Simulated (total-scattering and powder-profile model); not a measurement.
# Peak widths in the powder pattern of Fe₂Si₅: size and strain

Fe₂Si₅, tetragonal, space group P4/mmm (No. 123), a = 2.685 Å and c = 25.885 Å (computed by DFT). The lines were simulated for Cu Kα₁ and Kα₂ radiation with everything equal but the crystallites: large ones, ones of 8 nm and 5 nm, and ones with a microstrain of 0.2 %. The left panel shows the shape that the simulation gives one line, without its neighbours; the right one shows the widths of all lines. All widths are those of the Kα₁ line alone; the Kα₂ line beside it widens the peak that is measured.

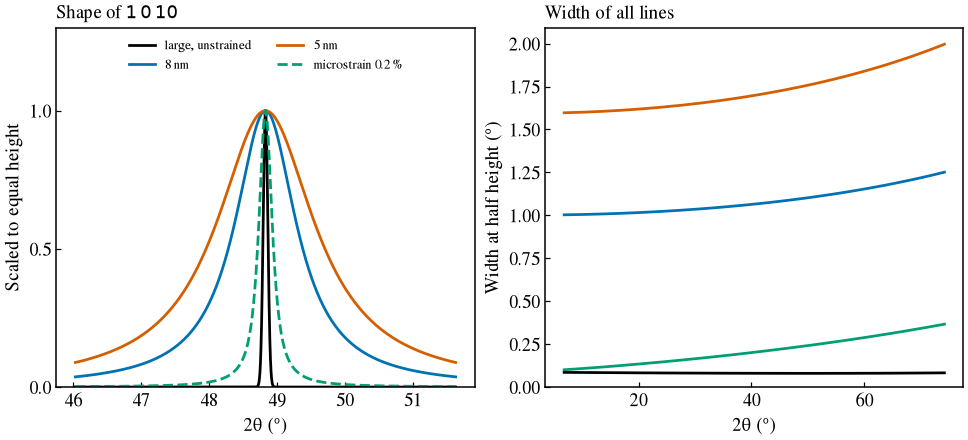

(1 0 10) at 48.8° is 0.080° wide for large, unstrained crystallites, which is the instrument's share, and 1.750° for crystallites of 5 nm. Scherrer's formula D = 0.9λ/(β cos θ), with the difference of 1.670° as β, gives 5.2 nm, close to the 5 nm put in. Microstrain, a spread of the lattice constants, broadens lines by 4ε tan θ and so acts most at high angles (0.101° to 0.366° wide over this range at 0.2 %), while the size broadens them by 1/cos θ, nearly evenly at low angles. That difference tells the two apart. The run says nothing on whether this crystal structure is the stable one.
